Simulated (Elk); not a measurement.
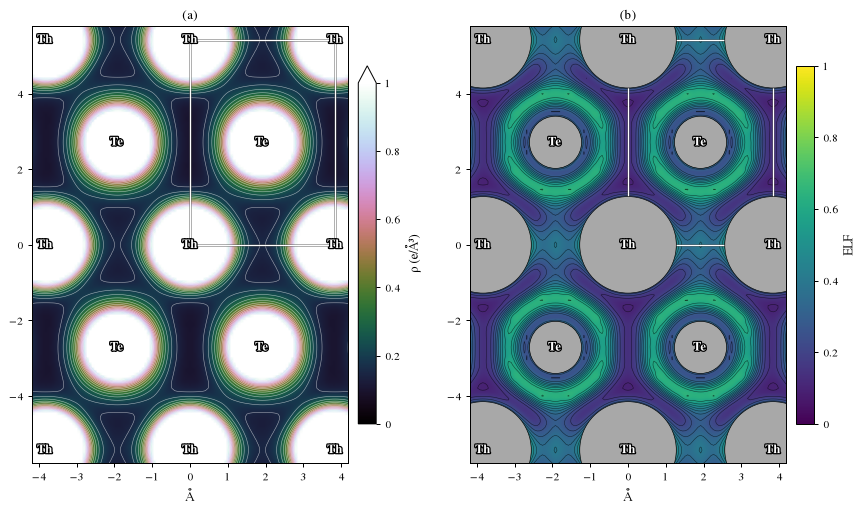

*ThTe. (a) total electron density; (b) electron localisation function on the (11̄0) plane of the conventional cell. Grey discs cover the atomic cores in the ELF map.*

Space group Pm-3m.

Method: Elk Kohn-Sham DFT of a periodic cell, PBE, APW+lo with extra local orbitals (Elk 11.2.3 (patched build)).

> Describe what can be read from this map.

- The section cuts through Th and Te sites.
- Th–Te (3.32 Å): ρ is about 0.19 e/Å³ halfway; the ELF peaks at about 0.65 in the valence shell of Te, 1.3 Å from its nucleus, and drops to about 0.15 between the two atoms.
- Between the atoms the lowest density in this plane is 0.1 e/Å³.

The PBE single point behind this (2 atoms in its input) took 38 s on 4 threads of Arm Neoverse N1. Launch command: `OMP_NUM_THREADS=4 elk`. The host was shared with other jobs.
